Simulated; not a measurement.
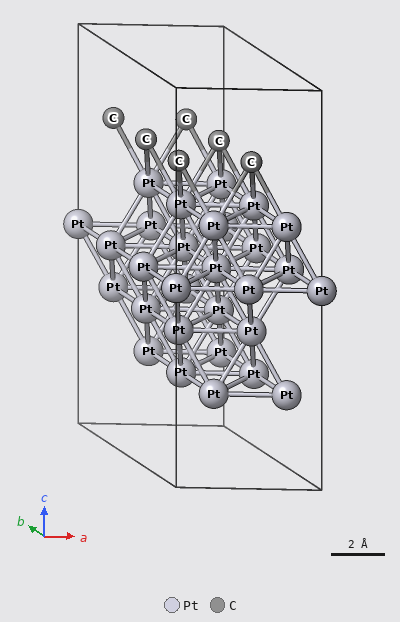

The structure (ball-and-stick view of the 2 × 3 repeat of the cell, with the vacuum cut short, seen slightly off an axis). An atom can appear more than once, as a periodic image.

## Run report: Pt₄C, single-point calculation

- system: Pt₄C (slab, 5 atoms in the cell)
- method: DFT PBEsol, scalar-relativistic, plane waves, PAW, no spin polarisation

The structure derives from an entry of the Crystallography Open Database. It belongs to a series of runs on one base structure; here: C lifted by +1.20 A from its best place. Figures and captions count atoms from 1; the log counts them from 0 in places.

**What the program printed**
```
Engine: dft, x86_64-unknown-linux-gnu
Pseudopotentials: kind: paw
Pseudopotential: Pt, paw, valence charge 18, recommended cutoff 420 eV (normal), Pt.paw
Pseudopotential: C, paw, valence charge 4, recommended cutoff 420 eV (normal), C.paw
Functional definition: PBEsol
  exchange = pbesol_x
  correlation = pbesol_c
Crystal: 5 atoms, lattice volume = 171.408 Å³
Basis set: ecut = 420 eV, 3351 PW (Γ), exchange–correlation on 40×40×360 points (8 copies of the dense FFT grid, shifted against one another)
Bands: 46, of which v1, the nominal top of the filled ones, is band 38 counted from 1 (37 counted from 0)
Symmetry: 6 space group operations
Space group: P3m1 (ITA 156), of the structure as read, at distance tolerance 5.6e-5 Å
k-points: 19 of 144 (time reversal used)
Non-local potential: Pt, projectors of the file, l = 0: 3, l = 1: 2, l = 2: 2, l = 3: 1
Non-local potential: C, projectors of the file, l = 0: 2, l = 1: 2, l = 2: 1
PAW form: soft (Blöchl's): semilocal exchange-correlation on the pseudo side does not see the compensation charge
PAW frozen core: Pt, regenerated for the run's functional, and the local potential with it (the file was generated under x = pbe(κ = 0.804, μ = 0.2195149727645171), c = pbe(β = 0.06672455060314922))
PAW frozen core: C, regenerated for the run's functional, and the local potential with it (the file was generated under x = pbe(κ = 0.804, μ = 0.2195149727645171), c = pbe(β = 0.06672455060314922))
PAW one-centre angular grid: Pt, 590 points (default); XC on 64 Gauss nodes
PAW one-centre angular grid: C, 110 points (default); XC on 64 Gauss nodes
Initial density: superposition of atomic densities (neutral atoms: chi_scale 0, normalization atom), corrected by the library's trained network
Initial wavefunctions: pseudopotential atomic-orbital guess
Functional: x = pbesol(κ = 0.804, μ = 0.12345679012345678), c = pbesol(β = 0.046)
SCF iter   1: F=—  HF=-49775.181924 eV  |F-HF|=—  |Δ(HF+E_count)|=         —  Δρ=9.22e-3  dr2=1.32e0  ethr=1.77e-3  p=-0.034 e·Å  D=-3.60e-2 V/Å  ΔV_dip=0.93 eV  dr2_dipole=6.91e-1  V_vac-E_F(+/−)=6.19/5.26 eV  ⟨swp⟩=8.7  Hψ=3926  notcnv=0  defer=2
efield: sawtooth ramp at fractional position 0.9855 (placed from the atoms, in the widest stretch of the axis that holds none; the zero of the levels goes with the place), width 0.0400; the density the first Hamiltonian is built on has a dipole p = -0.034 e·Å; the dipole correction subtracts the counter field D = -3.60e-2 V/Å, which shifts the + side's vacuum level by +0.93 eV against the − side's; the planar-averaged density in the ramp window peaks in size at 2.8e-5 e/Å³
preconditioner: auto → LDOS  [metal: Δε(μ)=0.022 eV  Ē_g=6.758 eV  σ=0.100 eV  W_gap=0.12  n_scr=18 (ndim 8)  ℏωp=18.8 eV  f_vac=0.529  D(μ)=9.40/eV (n_scr^D=114)  β→1.0]
SCF iter   2: F=—  HF=-49775.156123 eV  |F-HF|=—  |Δ(HF+E_count)|=   2.58e-2  Δρ=5.47e-3  dr2=1.02e-1  ethr=1.73e-3  p=-0.008 e·Å  D=-7.97e-3 V/Å  ΔV_dip=0.21 eV  dr2_dipole=1.27e-2  V_vac-E_F(+/−)=6.10/5.89 eV  ⟨swp⟩=1.7  Hψ=1064  notcnv=0  defer=25
SCF iter   3: F=—  HF=-49775.151282 eV  |F-HF|=—  |Δ(HF+E_count)|=   4.84e-3  Δρ=2.77e-3  dr2=5.44e-2  ethr=1.35e-4  p=-0.014 e·Å  D=-1.46e-2 V/Å  ΔV_dip=0.38 eV  dr2_dipole=1.61e-2  V_vac-E_F(+/−)=6.15/5.77 eV  ⟨swp⟩=2.2  Hψ=1217  notcnv=0  defer=33
SCF iter   4: F=—  HF=-49775.148252 eV  |F-HF|=—  |Δ(HF+E_count)|=   3.03e-3  Δρ=8.94e-4  dr2=5.19e-3  ethr=7.15e-5  p=-0.010 e·Å  D=-1.03e-2 V/Å  ΔV_dip=0.27 eV  dr2_dipole=7.39e-8  V_vac-E_F(+/−)=6.15/5.88 eV  ⟨swp⟩=2.0  Hψ=1016  notcnv=0  defer=33
SCF iter   5: F=—  HF=-49775.148079 eV  |F-HF|=—  |Δ(HF+E_count)|=   1.73e-4  Δρ=4.19e-4  dr2=1.42e-3  ethr=6.83e-6  p=-0.011 e·Å  D=-1.16e-2 V/Å  ΔV_dip=0.30 eV  dr2_dipole=1.46e-5  V_vac-E_F(+/−)=6.16/5.86 eV  ⟨swp⟩=2.2  Hψ=1186  notcnv=0  defer=33
SCF iter   6: F=—  HF=-49775.148033 eV  |F-HF|=—  |Δ(HF+E_count)|=   4.64e-5  Δρ=1.35e-4  dr2=1.67e-4  ethr=1.87e-6  p=-0.011 e·Å  D=-1.21e-2 V/Å  ΔV_dip=0.31 eV  dr2_dipole=2.81e-6  V_vac-E_F(+/−)=6.16/5.85 eV  ⟨swp⟩=1.9  Hψ=1047  notcnv=0  defer=33
SCF iter   7: F=—  HF=-49775.148036 eV  |F-HF|=—  |Δ(HF+E_count)|=   3.18e-6  Δρ=5.58e-5  dr2=2.12e-5  ethr=2.20e-7  p=-0.012 e·Å  D=-1.22e-2 V/Å  ΔV_dip=0.31 eV  dr2_dipole=3.31e-6  V_vac-E_F(+/−)=6.17/5.85 eV  ⟨swp⟩=1.9  Hψ=1045  notcnv=0  defer=33
SCF iter   8: F=—  HF=-49775.148051 eV  |F-HF|=—  |Δ(HF+E_count)|=   1.53e-5  Δρ=2.23e-5  dr2=4.41e-6  ethr=2.79e-8  p=-0.012 e·Å  D=-1.22e-2 V/Å  ΔV_dip=0.31 eV  dr2_dipole=5.34e-7  V_vac-E_F(+/−)=6.16/5.85 eV  ⟨swp⟩=1.8  Hψ=1149  notcnv=0  defer=30
SCF iter   9: F=—  HF=-49775.148052 eV  |F-HF|=—  |Δ(HF+E_count)|=   3.27e-7  Δρ=1.16e-5  dr2=8.47e-7  ethr=5.80e-9  p=-0.011 e·Å  D=-1.21e-2 V/Å  ΔV_dip=0.31 eV  dr2_dipole=5.22e-8  V_vac-E_F(+/−)=6.16/5.85 eV  ⟨swp⟩=1.4  Hψ=863  notcnv=0  defer=30
SCF iter  10: F=—  HF=-49775.148052 eV  |F-HF|=—  |Δ(HF+E_count)|=   1.43e-7  Δρ=5.08e-6  dr2=1.31e-7  ethr=1.11e-9  p=-0.011 e·Å  D=-1.21e-2 V/Å  ΔV_dip=0.31 eV  dr2_dipole=6.84e-9  V_vac-E_F(+/−)=6.16/5.85 eV  ⟨swp⟩=1.7  Hψ=1019  notcnv=0  defer=27
SCF iter  11: F=-49775.148052 eV  HF=-49775.148052 eV  |F-HF|=4.89e-9  |Δ(HF+E_count)|=   3.06e-8  Δρ=1.95e-6  dr2=1.70e-8  ethr=1.32e-10  p=-0.011 e·Å  D=-1.21e-2 V/Å  ΔV_dip=0.31 eV  dr2_dipole=2.96e-10  V_vac-E_F(+/−)=6.16/5.85 eV  ⟨swp⟩=18.3  Hψ=6798  notcnv=0
SCF 1 converged in 11 iterations: F = -49775.148052 eV  dr2 = 1.70e-8
  greatest PAW one-centre occupation: 1.000 electrons in one spin orbital (limit 2), on the Pt atom at site 2 (counted from 0), in its partial waves of l = 0
```

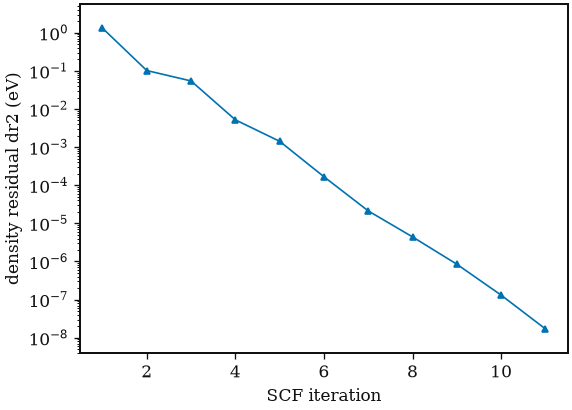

Convergence of the self-consistent field: density residual dr2 against the SCF iteration. The residual falls at every step.

```
WARN: The input density's exchange-correlation potential varies sharply where the density is thin. Do not read a vacuum level from v_tot or v_xc, or from such a field of the output density. On a cell that repeats whose density bears no net charge and no dipole along the vacuum's axis use v_es (v_loc + v_h of the components); under efield.dipole_correction with no amplitude use v_es + v_field, which holds any external_charges[].barrier, or the levels of the report's work_function block, which leave it out; under a non-zero efield.amplitude the vacuum is tilted and has no level; on a cell that repeats and bears such a dipole with no correction it is tilted too, and efield.dipole_correction with no amplitude gives each side of its ramp a level where efield: is served; in a cell that repeats whose density bears a net charge (total_charge, or a fill off its count) it is curved and has none; of a slab under crystal.periodic whose density bears no net charge use v_es, which has a level on each side, short of where the two are joined; of another it falls or rises all the way out and has none; of a slab beside external_charges read slab_vacuum_level instead, which it has where they leave it neutral. The grid or the basis barely resolves most such structure, and the values can differ between equally converged runs; as a rule a tighter scf.convergence.dr2_threshold does not remove it. Where the density itself ripples (under the LDA too) a higher basis.ecutwfc lessens it. The files hold the spikes' plane waves up to the density's cutoff. Files: v_tot and the like, and their columns of v_z.tsv (output.write_potential); v_xc and the like, and their columns of v_comp_z.tsv (output.write_potential_components); where files of the output density stand in their place, no point of their own thin density is over the threshold below, and this is of outcome.potential() and, of a run that writes arrays (npy), the arrays of these names. Measured: with its Gaussian average of σ = 0.25 Å subtracted twice, the exchange-correlation potential is over 0.1 eV at 12 of the grid points where the equally averaged density (valence and model cores) is under 1e-3 e/Å³, and 0.105 eV at the most among them, at an averaged density of 8.7e-8 e/Å³. See output.write_potential in the manual, Limitations
SCF converged after 11 iterations
Free energy (F): -49775.148052 eV
Harris-Foulkes:  -49775.148052 eV  (|F-HF|=4.89e-9)
Internal energy: -49775.099531 eV  (E = F + TS)
E sigma→0 (E₀):  -49775.123791 eV
Entropy (-TS):   -0.048521 eV (-9.704 meV/atom)
Fermi energy:    4.941988 eV
Dipole field:    D = -0.012121 V/Å  (p = -0.011482 e·Å, saw-weighted, corrected)
Work function:   Φ+ = 6.1639 eV   Φ− = 5.8513 eV
Levels:          The Fermi level and band energies are counted from a zero that moves with the ramp; work functions are not
--- Per-component energies (eV) ---
  E_band       = -1829.716035
  E_kinetic    = 2615.471810
  E_local      = -138952.141317  (includes V_loc(G=0)·N_el)
  E_nonlocal   = 840.932526
  E_hartree    = 68046.075837
  E_xc         = -1080.722431
  E_vxc        = -1257.832612  (∫ρ·V_xc dr)
  E_paw        = -37358.079411  (= ΣΔE_a)
  E_vpaw       = -1167.524314  (= ΣTr[D̂ρ^β])
  E_aug_tail   = 0.000768  (compensation charges beyond the density's cutoff)
  E_efield     = 0.000070  (sawtooth field / dipole correction)
  E_vefield    = -0.785940  (∫n·V_field dr)
  E_ewald      = 56112.193592
  E_core_change = 1.169025  (= ΣΔE_core)
  E_smearing   = -0.048521  (= −TS)
  E_closure    = -0.000000  (closes the sum)
  Σ components = -49775.148052   (vs F -49775.148052, Δ=0.00e0)
--- Forces (eV/Å), atoms counted from 1 ---
  atom   1  Pt     0.00000000    -0.00000000    -0.11186200
  atom   2  Pt     0.00000000    -0.00000000    -0.03578515
  atom   3  Pt    -0.00000000     0.00000000     0.14218691
  atom   4  Pt    -0.00000000     0.00000000     1.97377495
  atom   5  C      0.00000000    -0.00000000    -1.96832589
  max |Σ_I F_I| component: 1.12e-5 eV/Å
--- Stress (GPa, compression-positive) ---
       -6.153132       0.000000       0.000000
        0.000000      -6.153132       0.000000
       -0.000000       0.000000      -3.679635
  P = ⅓ Tr σ = -5.3286 GPa (-53.286 kbar)
--- Band table (eV; the first three rows and the last of 19) ---
  k-point 0: bands = ["-93.6296", "-93.5986", "-93.4876", "-93.1206", "-47.9726", "-47.7360", "-47.6417", "-47.6417", "-47.5924", "-47.5924", "-47.5183", "-47.5183", "-47.5141", "-47.2183", "-47.2183", "-47.0642", "-5.9322", "-4.7951", "-3.4173", "-2.3727", "-2.2637", "1.0171", "1.1262", "1.1753", "1.1753", "1.2845", "1.2845", "1.5700", "1.5700", "1.8348", "1.8348", "1.8679", "3.0288", "3.2998", "3.2998", "3.5771", "3.5771", "4.2666", "4.2666", "4.8891", "4.8891", "5.0698", "8.3823", "8.3823", "8.9921", "10.6589"]
  k-point 1: bands = ["-93.6279", "-93.5973", "-93.4861", "-93.1191", "-47.9656", "-47.7414", "-47.6605", "-47.6488", "-47.6187", "-47.5979", "-47.5426", "-47.5240", "-47.5115", "-47.2425", "-47.2243", "-47.0618", "-5.7873", "-4.5607", "-3.1853", "-2.1382", "-2.0289", "0.7939", "0.9390", "1.0279", "1.3572", "1.4046", "1.4171", "1.4650", "1.6508", "1.7465", "1.8855", "2.0029", "2.6781", "3.1310", "3.1523", "3.6140", "3.6565", "3.9766", "4.2675", "4.8392", "4.9025", "6.1897", "7.9306", "8.2954", "9.2429", "10.8443"]
  k-point 2: bands = ["-93.6232", "-93.5936", "-93.4821", "-93.1150", "-47.9469", "-47.7753", "-47.6991", "-47.6819", "-47.6679", "-47.6132", "-47.6046", "-47.5398", "-47.5090", "-47.3081", "-47.2407", "-47.0555", "-5.3759", "-3.9021", "-2.5692", "-1.5502", "-1.4068", "0.2922", "0.6043", "0.6786", "1.1799", "1.3418", "1.5363", "1.7032", "1.8062", "1.8738", "2.2400", "2.3255", "2.4515", "2.8005", "3.0237", "3.2934", "3.6191", "4.2240", "4.2639", "4.9334", "5.5766", "6.8502", "7.4271", "8.0681", "9.8029", "11.4031"]
  k-point 18: bands = ["-93.6006", "-93.5764", "-93.4628", "-93.0954", "-47.9288", "-47.9227", "-47.9119", "-47.8397", "-47.8084", "-47.7755", "-47.7321", "-47.6889", "-47.5047", "-47.4710", "-47.4590", "-47.0266", "-2.4159", "-0.6930", "-0.6635", "-0.6193", "-0.0668", "0.0128", "0.1712", "0.3393", "1.0216", "1.1572", "1.3281", "1.6663", "1.9313", "2.0027", "2.7809", "3.0828", "3.1600", "3.2933", "4.2198", "4.4672", "4.6547", "4.7294", "4.9663", "6.4374", "9.7323", "9.8369", "9.9023", "10.6602", "11.7506", "11.9126"]
```

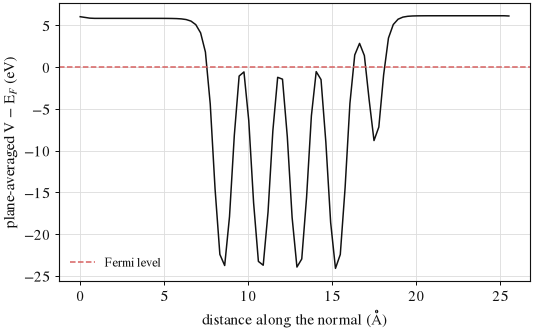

Plane average of the electrostatic potential energy of an electron across the cell, from the Fermi level. The vacuum level lies 6.16 eV above the Fermi level on the upper side and 5.85 eV on the lower.

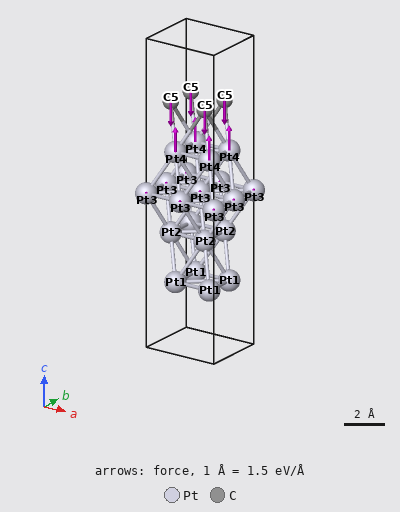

Forces on the atoms as pink arrows (ball-and-stick view of the 2 × 2 repeat of the cell, with the vacuum cut short, seen slightly off an axis; atoms are numbered from 1 in the order of the input); the smallest are left out. The largest act on Pt4 (1.97 eV/Å); C5 (1.97 eV/Å). The geometry is not a stationary point of this energy.

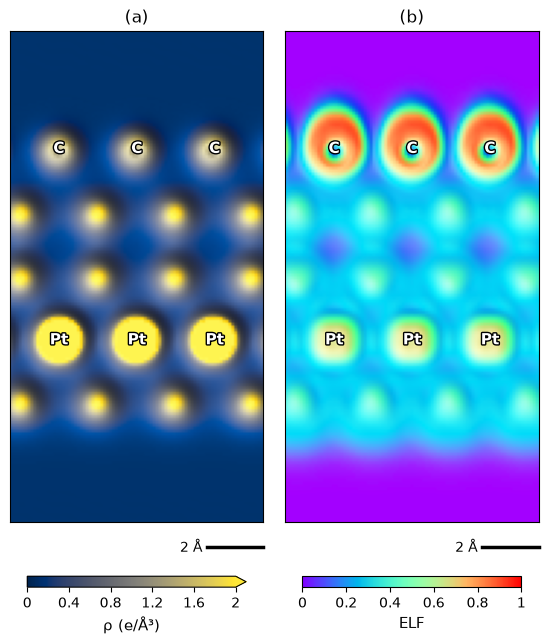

(a) valence charge density (pseudo); (b) ELF on the (010) plane of the calculation cell, a cut from vacuum to vacuum. Pt–Pt (2.77 Å): the density is about 0.38 e/Å³ at the midpoint; the ELF is about 0.30 at the midpoint (no localised pair between them). The density dies away to nearly zero in the vacuum. The strong features right at Pt lie inside the PAW spheres (semicore, d or f shells) and say nothing about bonding. Core electrons are frozen (PAW), so the fields are smoothed inside the atomic spheres.

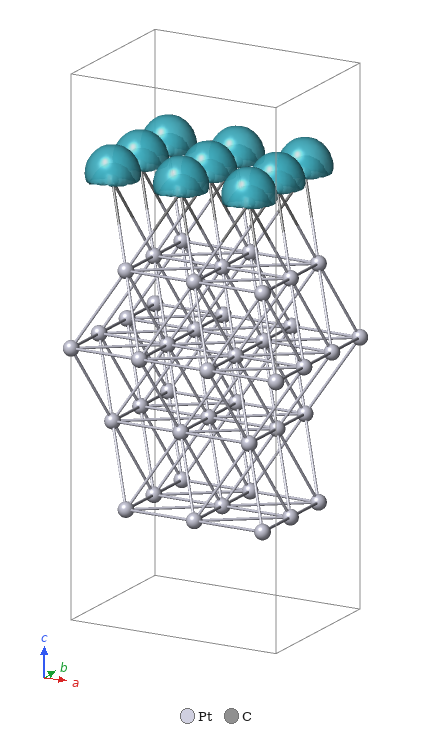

Isosurface of the electron localisation function at 0.85 (cyan), seen slightly off an axis. Only the valence region is drawn (cores and ρ < 0.01 e/Å³ removed). Sticks mark near contacts. Along the contacts the grid gives the following. Pt–Pt (2.75 Å): the ELF is about 0.30 at the midpoint (no shared electron pair).

This output came from the following input.

**The input**
```yaml
crystal:
  lattice:
    - [2.7704872829, 0.0, 0.0]
    - [-1.3852436415, 2.3993123679, 0.0]
    - [0.0, 0.0, 25.786280182]
  atoms:
    - { symbol: Pt, position: [0.6666666667, 0.3333333333, 0.329632655] }
    - { symbol: Pt, position: [0.3333333333, 0.6666666667, 0.4173573434] }
    - { symbol: Pt, position: [0.0, 0.0, 0.5040837653] }
    - { symbol: Pt, position: [0.6666666667, 0.3333333333, 0.592007596] }
    - { symbol: C, position: [1.3333333333, 0.6666666667, 0.6813062726] }
basis:
  ecutwfc: 420
kpoints:
  mp_grid: { grid: [12, 12, 1] }
hamiltonian:
  xc: pbesol
scf:
  occupations: { method: gaussian, width: 0.1 }
output:
  forces: true
  stress: true
  eigenvalues: true
  write_density: true
  write_potential: true
  elf: true
  volumetric_format: npy
efield:
  axis: 3
  dipole_correction: true
  ramp_width: 0.04
```

Run as:
```bash
dft run input.yaml --threads 2 --pin off --max-ram 5120MiB --backend cpu --events-out ev --progress --plain --runs-dir out
```

**Results in brief**

- outcome: converged
- electrons treated: 76
- free energy: −49775.1481 eV
- work function, top face: 6.16 eV
- work function, bottom face: 5.85 eV
- Fermi energy: 4.942 eV
- gap on the k-point mesh: none (metallic)
- work function (upper face): 6.16 eV
- largest force (length of the vector): 1.974 eV/Å
- hardware: 2 threads of AMD EPYC 7571, 16 GiB of memory available, shared host
- wall time: 23 s (CPU time 44 s)
- peak memory: 0.51 GiB

**Remarks**

Warnings of the run: the exchange-correlation potential is rough where the density is thin. Spin–orbit coupling is left out, which matters for Pt.
